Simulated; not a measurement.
# CaMgBr4 (Cmmm): refractive index against wavelength

The refractive index of CaMgBr4 (Cmmm) along x below the direct gap (3.36 eV on the mesh) is read from one computed spectrum, n = √(Re ε). x, y and z are the Cartesian axes of the input cell.

It takes space group Cmmm (No. 65, orthorhombic). Conventional cell: a = 9.427 Å, b = 9.458 Å, c = 4.157 Å, α = 90.00°, β = 90.00°, γ = 90.00°. Br on site h is surrounded by 1 Mg at 2.73 Å and 2 Ca at 2.87 Å. Br on site i is surrounded by 2 Mg at 2.73 Å and 1 Ca at 2.96 Å. Around Ca on site a lie 6 Br at 2.87 to 2.96 Å. Mg on site c is surrounded by 6 Br at 2.73 Å.

Method: PBE, independent particles, k-mesh 4×4×6 with interpolation inside its cells, Gaussian parameter 0.1 eV.

Launch of the response step: `dft run input.yaml --threads 2 --pin off --max-ram 5120MiB --backend cpu --events-out ev --progress --plain --runs-dir out`. The run took 2.9 min, on 2 threads of Arm Neoverse N1, with other jobs on the host.

| wavelength (nm) | photon energy E (eV) | n |
| --- | --- | --- |
| 1550 | 0.800 | 1.9126 |
| 1310 | 0.946 | 1.9158 |
| 1064 | 1.165 | ? |
| 850 | 1.459 | 1.9321 |
| 700 | 1.771 | 1.9462 |
| 633 | 1.959 | 1.9564 |
| 532 | 2.331 | 1.9813 |

In the single-oscillator model n² − 1 = E₀E_d/(E₀² − E²), so 1/(n² − 1) = E₀/E_d − E²/(E₀E_d) is linear in E².

Working, on the rows shown:

| x = E² (eV²) | y = 1/(n² − 1) |
| --- | --- |
| 0.639837 | 0.376217 |
| 0.895757 | 0.374491 |
| 2.12762 | 0.365897 |
| 3.13716 | 0.358719 |
| 3.83641 | 0.353669 |
| 5.43137 | 0.341816 |

Means: x̄ = 2.678, ȳ = 0.3618. Σ(x − x̄)(y − ȳ) = -0.1201, Σ(x − x̄)² = 16.77. Slope = -0.1201 / 16.77 = -0.007164; intercept = ȳ − slope · x̄ = 0.38099. Turned back into n, the line misses the rows shown by at most 0.00056.

Problem. Predict the last column of the withheld row from the fit.

Solution. At x = 1.3578 the line gives y = 0.37126, that is 1.9219. The run gave 1.9218, so the interpolation is off by 5.8e-05, 0.1 % of the range in the table.

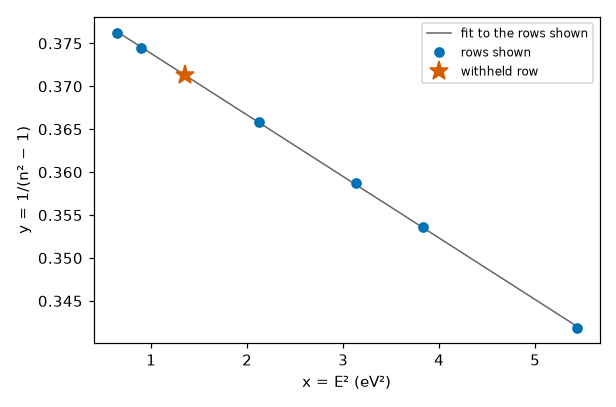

Refitted with all rows, the slope is -0.007166 and the intercept 0.381. These give E₀ = √(intercept/−slope) = 7.29 eV and E_d = E₀/intercept = 19.1 eV; E₀ is 2.2 times the direct gap. The electronic limit at long wavelengths, without lattice vibrations, is n = √(1 + 1/intercept) = 1.904. The structure is a model and need not exist. Excitons are left out and so are local fields; PBE gaps are as a rule too small. Spin-orbit coupling is left out.
